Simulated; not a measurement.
## Charge state 0 of Bi_Na in Na3BrO (Pm-3m)

One charge state (0) of a substitutional impurity in Na3BrO (Pm-3m), run in a cell of 60 host atoms with 1 Na taken out and 1 Bi put in.

Main program and level: unnamed code; plane-wave PAW DFT, PBEsol and r2SCAN; relaxation and single points of a defect supercell.

## (1) The starting structure

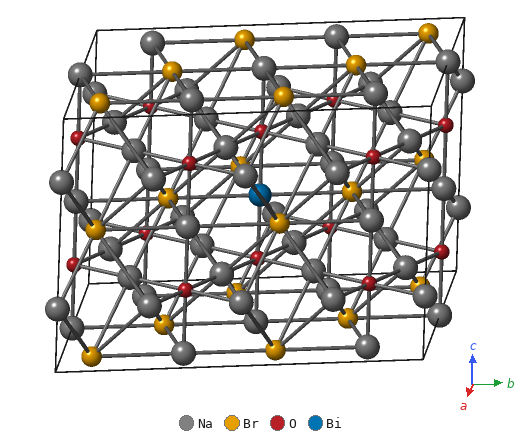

The cell as given, slightly off an axis (sodium grey, bromine orange, oxygen red, bismuth blue). Some periodic images of atoms are drawn too.

The cell holds 60 atoms: 35 Na, 12 Br, 12 O and 1 Bi. Cell: a = 10.156 Å, b = 12.847 Å, c = 9.084 Å, α = 90.0°, β = 90.0°, γ = 108.4°. It derives from Na3BrO (space group Pm-3m). Nearest the centre at fractional (0.667, 0.417, 0.500): Bi24 at 0.00 Å, O15 at 2.27 Å, O30 at 2.27 Å, Na3 at 3.21 Å, Na18 at 3.21 Å, Br55 at 3.21 Å, Na5 at 3.21 Å, Na20 at 3.21 Å.

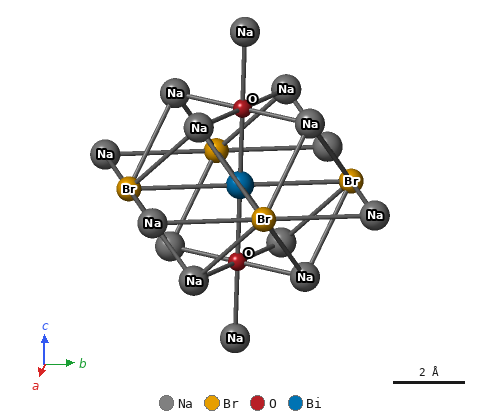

The atoms within 5 Å of the centre.

Known beforehand: the electronic dielectric constant, 3.26, and the static one, 9.40, from a response run on this crystal (DFPT, PBEsol) at that run's own cell.

The cell's shortest repeat is 9.1 Å.

## (2) Geometry, PBEsol

Random displacements of about 0.05 Å break the site symmetry at the start, so that the relaxation can reach a distorted minimum if there is one. Forces are taken at one point at (¼, ¼, ¼).

The input, q0.relax/input.yaml:

```yaml
crystal:
  lattice:
    - [9.08406599, 4.54203299, 0.0]
    - [-9.08406599, 9.08406599, 0.0]
    - [0.0, 0.0, 9.08406599]
  atoms:
    - { symbol: Na, position: [0.16666667, 0.16666667, 0.25] }
    - { symbol: Na, position: [0.5, 0.0, 0.25] }
    - { symbol: Na, position: [0.83333333, 0.33333333, 0.25] }
    - { symbol: Na, position: [0.16666667, 0.41666667, 0.25] }
    - { symbol: Na, position: [0.5, 0.25, 0.25] }
    - { symbol: Na, position: [0.83333333, 0.08333333, 0.25] }
    - { symbol: Na, position: [0.0, 0.25, 0.0] }
    - { symbol: Na, position: [0.33333333, 0.08333333, 0.0] }
    - { symbol: Na, position: [0.66666667, 0.41666667, 0.0] }
    - { symbol: Br, position: [0.0, 0.0, 0.0] }
    - { symbol: Br, position: [0.33333333, 0.33333333, 0.0] }
    - { symbol: Br, position: [0.66666667, 0.16666667, 0.0] }
    - { symbol: O, position: [0.0, 0.25, 0.25] }
    - { symbol: O, position: [0.33333333, 0.08333333, 0.25] }
    - { symbol: O, position: [0.66666667, 0.41666667, 0.25] }
    - { symbol: Na, position: [0.16666667, 0.16666667, 0.75] }
    - { symbol: Na, position: [0.5, 0.0, 0.75] }
    - { symbol: Na, position: [0.83333333, 0.33333333, 0.75] }
    - { symbol: Na, position: [0.16666667, 0.41666667, 0.75] }
    - { symbol: Na, position: [0.5, 0.25, 0.75] }
    - { symbol: Na, position: [0.83333333, 0.08333333, 0.75] }
    - { symbol: Na, position: [0.0, 0.25, 0.5] }
    - { symbol: Na, position: [0.33333333, 0.08333333, 0.5] }
    - { symbol: Bi, position: [0.66666667, 0.41666667, 0.5] }
    - { symbol: Br, position: [0.0, 0.0, 0.5] }
    - { symbol: Br, position: [0.33333333, 0.33333333, 0.5] }
    - { symbol: Br, position: [0.66666667, 0.16666667, 0.5] }
    - { symbol: O, position: [0.0, 0.25, 0.75] }
    - { symbol: O, position: [0.33333333, 0.08333333, 0.75] }
    - { symbol: O, position: [0.66666667, 0.41666667, 0.75] }
    - { symbol: Na, position: [0.16666667, 0.66666667, 0.25] }
    - { symbol: Na, position: [0.5, 0.5, 0.25] }
    - { symbol: Na, position: [0.83333333, 0.83333333, 0.25] }
    - { symbol: Na, position: [0.16666667, 0.91666667, 0.25] }
    - { symbol: Na, position: [0.5, 0.75, 0.25] }
    - { symbol: Na, position: [0.83333333, 0.58333333, 0.25] }
    - { symbol: Na, position: [0.0, 0.75, 0.0] }
    - { symbol: Na, position: [0.33333333, 0.58333333, 0.0] }
    - { symbol: Na, position: [0.66666667, 0.91666667, 0.0] }
    - { symbol: Br, position: [0.0, 0.5, 0.0] }
    - { symbol: Br, position: [0.33333333, 0.83333333, 0.0] }
    - { symbol: Br, position: [0.66666667, 0.66666667, 0.0] }
    - { symbol: O, position: [0.0, 0.75, 0.25] }
    - { symbol: O, position: [0.33333333, 0.58333333, 0.25] }
    - { symbol: O, position: [0.66666667, 0.91666667, 0.25] }
    - { symbol: Na, position: [0.16666667, 0.66666667, 0.75] }
    - { symbol: Na, position: [0.5, 0.5, 0.75] }
    - { symbol: Na, position: [0.83333333, 0.83333333, 0.75] }
    - { symbol: Na, position: [0.16666667, 0.91666667, 0.75] }
    - { symbol: Na, position: [0.5, 0.75, 0.75] }
    - { symbol: Na, position: [0.83333333, 0.58333333, 0.75] }
    - { symbol: Na, position: [0.0, 0.75, 0.5] }
    - { symbol: Na, position: [0.33333333, 0.58333333, 0.5] }
    - { symbol: Na, position: [0.66666667, 0.91666667, 0.5] }
    - { symbol: Br, position: [0.0, 0.5, 0.5] }
    - { symbol: Br, position: [0.33333333, 0.83333333, 0.5] }
    - { symbol: Br, position: [0.66666667, 0.66666667, 0.5] }
    - { symbol: O, position: [0.0, 0.75, 0.75] }
    - { symbol: O, position: [0.33333333, 0.58333333, 0.75] }
    - { symbol: O, position: [0.66666667, 0.91666667, 0.75] }
  host:
    repeats: [1, 2, 2]
    atoms:
      - { symbol: Na, position: [0.16666667, 0.33333333, 0.5] }
      - { symbol: Na, position: [0.5, 0.0, 0.5] }
      # ... 13 more atoms of the perfect host
basis:
  ecutwfc: 420
  xc_grid: 2
hamiltonian:
  xc: pbesol
kpoints:
  mp_grid: { grid: [1, 1, 1], shift: [0.25, 0.25, 0.25] }
scf:
  occupations: { method: fixed }
  max_iter: 100
output:
  forces: true
  charged_corrections:
    epsilon: 3.26
    static_epsilon: 9.4
    defect_position: [0.666667, 0.416667, 0.5]
relax:
  f_tol: 0.02
  max_steps: 80
  random_displacement: { amplitude: 0.05, seed: 6034 }
checkpoint:
  write: "../q0.relax.run"
  compress: false
  write_wavefunctions: true
  write_every: 100000
```

Started as:

```bash
dft run input.yaml --threads 4 --pin off --max-ram 7536MiB --backend cpu --events-out ev --progress --plain --runs-dir out
```

Numbers of over 12 decimals in the logs are rounded to 6 here.

What it wrote:

```text
[... repeated set-up lines and file paths are left out, and long positions are rounded to six places ...]
Engine: dft, aarch64-unknown-linux-gnu
Pseudopotentials: kind: paw
Pseudopotential: Na, paw, valence charge 9, recommended cutoff 420 eV (normal), Na.paw
Pseudopotential: Br, paw, valence charge 7, recommended cutoff 420 eV (normal), Br.paw
Pseudopotential: O, paw, valence charge 6, recommended cutoff 420 eV (normal), O.paw
Pseudopotential: Bi, paw, valence charge 15, recommended cutoff 420 eV (normal), Bi.paw
Functional definition: PBEsol
  exchange = pbesol_x
  correlation = pbesol_c
Crystal: 60 atoms, lattice volume = 1124.429 Å³
Basis set: ecut = 420 eV, 22007 PW (Γ), exchange–correlation on 144×180×128 points (8 copies of the dense FFT grid, shifted against one another)
Bands: 303, of which v1, the nominal top of the filled ones, is band 243 counted from 1 (242 counted from 0)
Symmetry: 1 space group operations
k-points: 1
Non-local potential: Na, projectors of the file, l = 0: 3, l = 1: 2, l = 2: 1
Non-local potential: Br, projectors of the file, l = 0: 2, l = 1: 2, l = 2: 2
Non-local potential: O, projectors of the file, l = 0: 2, l = 1: 2, l = 2: 1
Non-local potential: Bi, projectors of the file, l = 0: 2, l = 1: 2, l = 2: 2, l = 3: 2
PAW form: soft (Blöchl's): semilocal exchange-correlation on the pseudo side does not see the compensation charge
PAW frozen core: Na, regenerated for the run's functional, and the local potential with it (the file was generated under x = pbe(κ = 0.804, μ = 0.219515), c = pbe(β = 0.066725))
PAW frozen core: Br, regenerated for the run's functional, and the local potential with it (the file was generated under x = pbe(κ = 0.804, μ = 0.219515), c = pbe(β = 0.066725))
PAW frozen core: O, regenerated for the run's functional, and the local potential with it (the file was generated under x = pbe(κ = 0.804, μ = 0.219515), c = pbe(β = 0.066725))
PAW frozen core: Bi, regenerated for the run's functional, and the local potential with it (the file was generated under x = pbe(κ = 0.804, μ = 0.219515), c = pbe(β = 0.066725))
PAW one-centre angular grid: Na, 110 points (default); XC on 64 Gauss nodes
PAW one-centre angular grid: Br, 110 points (default); XC on 64 Gauss nodes
PAW one-centre angular grid: O, 110 points (default); XC on 64 Gauss nodes
PAW one-centre angular grid: Bi, 590 points (default); XC on 64 Gauss nodes
Initial density: superposition of atomic densities (neutral atoms: chi_scale 0, normalization atom), corrected by the library's trained network
Initial wavefunctions: pseudopotential atomic-orbital guess
Functional: x = pbesol(κ = 0.804, μ = 0.123457), c = pbesol(β = 0.046)
SCF iter   1: F=—  HF=-103513.812984 eV  |F-HF|=—  |Δ(HF+E_count)|=         —  Δρ=9.70e-3  dr2=1.42e0  ethr=1.77e-3  ⟨swp⟩=5.0  Hψ=915  notcnv=0  defer=58
preconditioner: auto → Resta (q_TF=auto, 2.372 Å⁻¹)  ε∞=3.9  [insulator: Δε(μ)=0.024 eV  Ē_g=7.848 eV  n_scr=252 (ndim 8)  ℏωp=13.5 eV  f_vac=0.013  ε∞_Penn≈3.9]
SCF iter   2: F=—  HF=-103513.798755 eV  |F-HF|=—  |Δ(HF+E_count)|=   1.42e-2  Δρ=9.17e-3  dr2=1.42e0  ethr=2.93e-4  ⟨swp⟩=3.0  Hψ=425  notcnv=0  defer=58
SCF iter   3: F=—  HF=-103513.582822 eV  |F-HF|=—  |Δ(HF+E_count)|=   2.16e-1  Δρ=6.81e-3  dr2=8.59e-1  ethr=2.93e-4  ⟨swp⟩=2.0  Hψ=323  notcnv=0  defer=58
SCF iter   4: F=—  HF=-103513.687694 eV  |F-HF|=—  |Δ(HF+E_count)|=   1.05e-1  Δρ=7.11e-3  dr2=8.86e-1  ethr=1.77e-4  ⟨swp⟩=2.0  Hψ=323  notcnv=0  defer=58
SCF iter   5: F=—  HF=-103513.766925 eV  |F-HF|=—  |Δ(HF+E_count)|=   7.92e-2  Δρ=7.75e-3  dr2=1.05e0  ethr=1.77e-4  ⟨swp⟩=2.0  Hψ=249  notcnv=0  defer=57
SCF iter   6: F=—  HF=-103513.704578 eV  |F-HF|=—  |Δ(HF+E_count)|=   6.23e-2  Δρ=7.06e-3  dr2=8.97e-1  ethr=1.77e-4  ⟨swp⟩=1.0  Hψ=324  notcnv=0  defer=56
SCF iter   7: F=—  HF=-103513.642355 eV  |F-HF|=—  |Δ(HF+E_count)|=   6.22e-2  Δρ=6.42e-3  dr2=7.43e-1  ethr=1.77e-4  ⟨swp⟩=1.0  Hψ=247  notcnv=0  defer=56
SCF iter   8: F=—  HF=-103513.558503 eV  |F-HF|=—  |Δ(HF+E_count)|=   8.39e-2  Δρ=5.43e-3  dr2=5.34e-1  ethr=1.53e-4  ⟨swp⟩=2.0  Hψ=248  notcnv=0  defer=56
SCF iter   9: F=—  HF=-103513.593187 eV  |F-HF|=—  |Δ(HF+E_count)|=   3.47e-2  Δρ=6.98e-3  dr2=8.68e-1  ethr=1.10e-4  ⟨swp⟩=2.0  Hψ=249  notcnv=0  defer=56
SCF iter  10: F=—  HF=-103513.577267 eV  |F-HF|=—  |Δ(HF+E_count)|=   1.59e-2  Δρ=6.78e-3  dr2=8.27e-1  ethr=1.10e-4  ⟨swp⟩=1.0  Hψ=247  notcnv=0  defer=56
SCF iter  11: F=—  HF=-103513.562694 eV  |F-HF|=—  |Δ(HF+E_count)|=   1.46e-2  Δρ=6.65e-3  dr2=7.92e-1  ethr=1.10e-4  ⟨swp⟩=1.0  Hψ=247  notcnv=0  defer=56
SCF iter  12: F=—  HF=-103513.548459 eV  |F-HF|=—  |Δ(HF+E_count)|=   1.42e-2  Δρ=6.35e-3  dr2=7.24e-1  ethr=1.10e-4  ⟨swp⟩=1.0  Hψ=247  notcnv=0  defer=56
SCF iter  13: F=—  HF=-103513.572647 eV  |F-HF|=—  |Δ(HF+E_count)|=   2.42e-2  Δρ=5.59e-3  dr2=5.61e-1  ethr=1.10e-4  ⟨swp⟩=1.0  Hψ=247  notcnv=0  defer=56
SCF iter  14: F=—  HF=-103513.550472 eV  |F-HF|=—  |Δ(HF+E_count)|=   2.22e-2  Δρ=5.26e-3  dr2=4.98e-1  ethr=1.10e-4  ⟨swp⟩=1.0  Hψ=247  notcnv=0  defer=56
SCF iter  15: F=—  HF=-103513.547042 eV  |F-HF|=—  |Δ(HF+E_count)|=   3.43e-3  Δρ=6.29e-3  dr2=7.11e-1  ethr=1.02e-4  ⟨swp⟩=1.0  Hψ=247  notcnv=0  defer=56
SCF iter  16: F=—  HF=-103513.544565 eV  |F-HF|=—  |Δ(HF+E_count)|=   2.48e-3  Δρ=4.94e-3  dr2=4.37e-1  ethr=1.02e-4  ⟨swp⟩=1.0  Hψ=247  notcnv=0  defer=56
SCF iter  17: F=—  HF=-103513.542322 eV  |F-HF|=—  |Δ(HF+E_count)|=   2.24e-3  Δρ=4.80e-3  dr2=4.16e-1  ethr=8.98e-5  ⟨swp⟩=1.0  Hψ=247  notcnv=0  defer=56
SCF iter  18: F=—  HF=-103513.541559 eV  |F-HF|=—  |Δ(HF+E_count)|=   7.63e-4  Δρ=2.53e-3  dr2=1.15e-1  ethr=8.57e-5  ⟨swp⟩=1.0  Hψ=247  notcnv=0  defer=56
SCF iter  19: F=—  HF=-103513.542152 eV  |F-HF|=—  |Δ(HF+E_count)|=   5.93e-4  Δρ=5.17e-3  dr2=4.80e-1  ethr=2.37e-5  ⟨swp⟩=1.0  Hψ=247  notcnv=0  defer=56  recentre
SCF iter  20: F=—  HF=-103513.542899 eV  |F-HF|=—  |Δ(HF+E_count)|=   7.47e-4  Δρ=4.57e-3  dr2=3.76e-1  ethr=2.37e-5  ⟨swp⟩=1.0  Hψ=247  notcnv=0  defer=56
SCF iter  21: F=—  HF=-103513.545036 eV  |F-HF|=—  |Δ(HF+E_count)|=   2.14e-3  Δρ=6.15e-3  dr2=6.81e-1  ethr=2.37e-5  ⟨swp⟩=1.0  Hψ=247  notcnv=0  defer=56
SCF iter  22: F=—  HF=-103513.543974 eV  |F-HF|=—  |Δ(HF+E_count)|=   1.06e-3  Δρ=6.03e-3  dr2=6.52e-1  ethr=2.37e-5  ⟨swp⟩=1.0  Hψ=247  notcnv=0  defer=56
SCF iter  23: F=—  HF=-103513.541927 eV  |F-HF|=—  |Δ(HF+E_count)|=   2.05e-3  Δρ=4.18e-3  dr2=3.14e-1  ethr=2.37e-5  ⟨swp⟩=1.0  Hψ=247  notcnv=0  defer=56
SCF iter  24: F=—  HF=-103513.541256 eV  |F-HF|=—  |Δ(HF+E_count)|=   6.71e-4  Δρ=2.44e-3  dr2=1.07e-1  ethr=2.37e-5  ⟨swp⟩=1.0  Hψ=247  notcnv=0  defer=56
[...]
relax step   7: F+E_penalty+E_count = -103514.51660084 eV  Δ(F+E_penalty+E_count) = -1.536e-2 eV  max|allowed force component| = 2.998e-1 eV/Å  Δτ_max = 0.1493 Å  (7 SCF iters, dr2 threshold 3.48e-5 eV, accepted)
relax step   8: F+E_penalty+E_count = -103514.53103492 eV  Δ(F+E_penalty+E_count) = -1.443e-2 eV  max|allowed force component| = 3.286e-1 eV/Å  Δτ_max = 0.1774 Å  (7 SCF iters, dr2 threshold 8.99e-5 eV, accepted)
relax step   9: F+E_penalty+E_count = -103514.52985410 eV  Δ(F+E_penalty+E_count) = +1.181e-3 eV  max|allowed force component| = 6.760e-1 eV/Å  Δτ_max = 0.2000 Å  (7 SCF iters, dr2 threshold 1.00e-4 eV, rejected (line search))
relax step  10: F+E_penalty+E_count = -103514.59610739 eV  Δ(F+E_penalty+E_count) = -6.507e-2 eV  max|allowed force component| = 1.413e-1 eV/Å  Δτ_max = 0.1000 Å  (10 SCF iters, accepted)
relax step  11: F+E_penalty+E_count = -103514.61759630 eV  Δ(F+E_penalty+E_count) = -2.149e-2 eV  max|allowed force component| = 6.502e-2 eV/Å  Δτ_max = 0.1000 Å  (7 SCF iters, dr2 threshold 3.69e-6 eV, accepted)
relax step  12: F+E_penalty+E_count = -103514.63667721 eV  Δ(F+E_penalty+E_count) = -1.908e-2 eV  max|allowed force component| = 1.481e-1 eV/Å  Δτ_max = 0.1451 Å  (8 SCF iters, dr2 threshold 7.81e-7 eV, accepted)
relax step  13: F+E_penalty+E_count = -103514.62179234 eV  Δ(F+E_penalty+E_count) = +1.488e-2 eV  max|allowed force component| = 2.076e-1 eV/Å  Δτ_max = 0.2000 Å  (9 SCF iters, dr2 threshold 4.65e-6 eV, rejected (line search))
relax step  14: F+E_penalty+E_count = -103514.65473039 eV  Δ(F+E_penalty+E_count) = -1.805e-2 eV  max|allowed force component| = 9.518e-2 eV/Å  Δτ_max = 0.0970 Å  (10 SCF iters, accepted)
relax step  15: F+E_penalty+E_count = -103514.66344470 eV  Δ(F+E_penalty+E_count) = -8.714e-3 eV  max|allowed force component| = 6.392e-2 eV/Å  Δτ_max = 0.1000 Å  (7 SCF iters, dr2 threshold 3.74e-6 eV, accepted)
relax step  16: F+E_penalty+E_count = -103514.66343719 eV  Δ(F+E_penalty+E_count) = +7.511e-6 eV  max|allowed force component| = 7.301e-2 eV/Å  Δτ_max = 0.0336 Å  (7 SCF iters, dr2 threshold 1.69e-6 eV, rejected (line search))
relax step  17: F+E_penalty+E_count = -103514.66344500 eV  Δ(F+E_penalty+E_count) = -3.004e-7 eV  max|allowed force component| = 6.374e-2 eV/Å  Δτ_max = 0.0000 Å  (8 SCF iters, accepted)
relax step  18: F+E_penalty+E_count = -103514.66342499 eV  Δ(F+E_penalty+E_count) = +2.001e-5 eV  max|allowed force component| = 7.288e-2 eV/Å  Δτ_max = 0.0332 Å  (7 SCF iters, dr2 threshold 1.83e-6 eV, rejected (line search))
relax step  19: F+E_penalty+E_count = -103514.66546649 eV  Δ(F+E_penalty+E_count) = -2.021e-3 eV  max|allowed force component| = 3.553e-2 eV/Å  Δτ_max = 0.0166 Å  (7 SCF iters, accepted)
relax step  20: F+E_penalty+E_count = -103514.66475980 eV  Δ(F+E_penalty+E_count) = +7.067e-4 eV  max|allowed force component| = 3.717e-2 eV/Å  Δτ_max = 0.0329 Å  (7 SCF iters, rejected (line search))
SCF iter   1: F=—  HF=-103514.669422 eV  |F-HF|=—  |Δ(HF+E_count)|=         —  Δρ=7.92e-4  dr2=4.77e-3  ethr=1.16e-5  ⟨swp⟩=5.0  Hψ=517  notcnv=0  defer=58
SCF iter   2: F=—  HF=-103514.668076 eV  |F-HF|=—  |Δ(HF+E_count)|=   1.35e-3  Δρ=4.24e-4  dr2=1.38e-3  ethr=9.82e-7  ⟨swp⟩=2.0  Hψ=397  notcnv=0  defer=58
SCF iter   3: F=—  HF=-103514.667581 eV  |F-HF|=—  |Δ(HF+E_count)|=   4.95e-4  Δρ=2.25e-4  dr2=5.58e-4  ethr=2.84e-7  ⟨swp⟩=2.0  Hψ=447  notcnv=0  defer=58
SCF iter   4: F=—  HF=-103514.667469 eV  |F-HF|=—  |Δ(HF+E_count)|=   1.11e-4  Δρ=4.35e-5  dr2=2.16e-5  ethr=1.15e-7  ⟨swp⟩=2.0  Hψ=345  notcnv=0  defer=56
SCF iter   5: F=—  HF=-103514.666226 eV  |F-HF|=—  |Δ(HF+E_count)|=   1.24e-3  Δρ=1.64e-5  dr2=3.23e-6  ethr=4.45e-9  ⟨swp⟩=2.0  Hψ=490  notcnv=0  defer=56
SCF iter   6: F=—  HF=-103514.666227 eV  |F-HF|=—  |Δ(HF+E_count)|=   1.30e-6  Δρ=1.84e-5  dr2=3.79e-6  ethr=6.65e-10  ⟨swp⟩=2.0  Hψ=345  notcnv=0  defer=56
SCF iter   7: F=-103514.666227 eV  HF=-103514.666227 eV  |F-HF|=2.12e-8  |Δ(HF+E_count)|=   5.61e-7  Δρ=2.57e-6  dr2=6.53e-8  ethr=2.06e-11  ⟨swp⟩=4.0  Hψ=970  notcnv=0
SCF 21 converged in 7 iterations: F = -103514.666227 eV  dr2 = 6.53e-8
relax step  21: F+E_penalty+E_count = -103514.66622679 eV  Δ(F+E_penalty+E_count) = -7.603e-4 eV  max|allowed force component| = 8.343e-3 eV/Å  Δτ_max = 0.0157 Å  (7 SCF iters, accepted)
NSCF: frozen V_eff on 1 k-points
the band table was solved once a step of the walk had ended and its energy, with any forces and stress, was formed, with the checks that follow a solve (1276 applications of the Hamiltonian). They found nothing against the state; [...]
SCF converged after 7 iterations
Free energy (F): -103514.666227 eV
Harris-Foulkes:  -103514.666227 eV  (|F-HF|=2.12e-8)
Internal energy: -103514.666227 eV  (E = F + TS)
E sigma→0 (E₀):  -103514.666227 eV
Fermi energy:    5.288041 eV
--- Per-component energies (eV) ---
  E_band       = -7448.473229
  E_kinetic    = 8250.737240
  E_local      = -53985.359650  (includes V_loc(G=0)·N_el)
  E_nonlocal   = 6053.404341
  E_hartree    = 19362.129780
  E_xc         = -5534.290114
  E_vxc        = -4286.398447  (∫ρ·V_xc dr)
  E_paw        = -47633.530736  (= ΣΔE_a)
  E_vpaw       = -2205.139900  (= ΣTr[D̂ρ^β])
  E_aug_tail   = 0.027433  (compensation charges beyond the density's cutoff)
  E_ewald      = -30031.319252
  E_core_change = 3.534733  (= ΣΔE_core)
  E_smearing   = -0.000000  (= −TS)
  E_closure    = 0.000000  (closes the sum)
  Σ components = -103514.666227   (vs F -103514.666227, Δ=0.00e0)
--- Forces (eV/Å), atoms counted from 1 ---
  atom   1  Na    -0.00192706    -0.00014547    -0.00162902
  atom   2  Na    -0.00107970    -0.00217883     0.00068819
  atom   3  Na     0.00271660     0.00332056    -0.00045501
  [... 11 atoms left out ...]
  atom  15  O     -0.00226877     0.00066855     0.00693640
  [... 2 atoms left out ...]
  atom  18  Na    -0.00080551     0.00362535     0.00107452
  [... 1 atom left out ...]
  atom  20  Na     0.00119259    -0.00174947    -0.00173792
  [... 3 atoms left out ...]
  atom  24  Bi    -0.00698906    -0.00407455     0.00151684
  [... 5 atoms left out ...]
  atom  30  O     -0.00088385    -0.00063663    -0.00833986
  [... 5 atoms left out ...]
  atom  36  Na     0.00325978     0.00105953    -0.00221593
  [... 14 atoms left out ...]
  atom  51  Na     0.00342158     0.00096372     0.00231711
  [... 3 atoms left out ...]
  atom  55  Br     0.00101479     0.00122805    -0.00063142
  [... 1 atom left out ...]
  atom  57  Br     0.00134429     0.00100507    -0.00049962
  [... 3 atoms left out ...]
  max |Σ_I F_I| component: 1.79e-4 eV/Å
--- Band table (eV) ---
  k-point 0: bands = ["-46.7942", "-46.3713", "-46.3711", "-46.3327", [... 295 left out ...] "11.5372", "11.5547", "11.5707", "11.6313"]
--- Relaxed structure (21 steps of the walk, 15 accepted, 0 SCFs on fresh bases) ---
  F+E_penalty+E_count = -103514.66622679 eV   max|allowed force component| = 8.343e-3 eV/Å
  atoms:
    - { symbol: Na, position: [0.166089, 0.165511, 0.246740] }
    - { symbol: Na, position: [0.500782, -0.002258, 0.256155] }
    - { symbol: Na, position: [0.832023, 0.329642, 0.268176] }
    [... 11 atoms left out ...]
    - { symbol: O, position: [0.667346, 0.417656, 0.252852] }
    [... 2 atoms left out ...]
    - { symbol: Na, position: [0.831879, 0.329274, 0.731557] }
    [... 1 atom left out ...]
    - { symbol: Na, position: [0.503116, 0.242348, 0.765288] }
    [... 3 atoms left out ...]
    - { symbol: Bi, position: [0.598357, 0.400318, 0.499858] }
    [... 5 atoms left out ...]
    - { symbol: O, position: [0.666909, 0.417007, 0.746897] }
    [... 5 atoms left out ...]
    - { symbol: Na, position: [0.832766, 0.588075, 0.269394] }
    [... 14 atoms left out ...]
    - { symbol: Na, position: [0.832325, 0.587837, 0.730175] }
    [... 3 atoms left out ...]
    - { symbol: Br, position: [-0.007960, 0.498824, 0.499971] }
    [... 1 atom left out ...]
    - { symbol: Br, position: [0.685369, 0.702076, 0.499556] }
    [... 3 atoms left out ...]
```

Elapsed: 6.7 min, on 4 threads of Arm Neoverse V1, shared host; peak memory 2.1 GiB.

(Part 1 of 2 ends here.)

[Logs are printed without paths, hosts, clocks, repeated set-up lines and the standing remarks that a program may print on its own settings, such as how far it seeks lower states.]

[Hosts, paths, dates, database ids (printed as entryN), source tags and the programs' standing remarks are cut or masked in the printed files.]

[A defect's name tells the site on which it was built; relaxed atoms can leave that site.]

[For some hosts the program warned that the k-mesh of the response run may be too coarse for force constants and the static dielectric constant; such warnings are not shown here.]
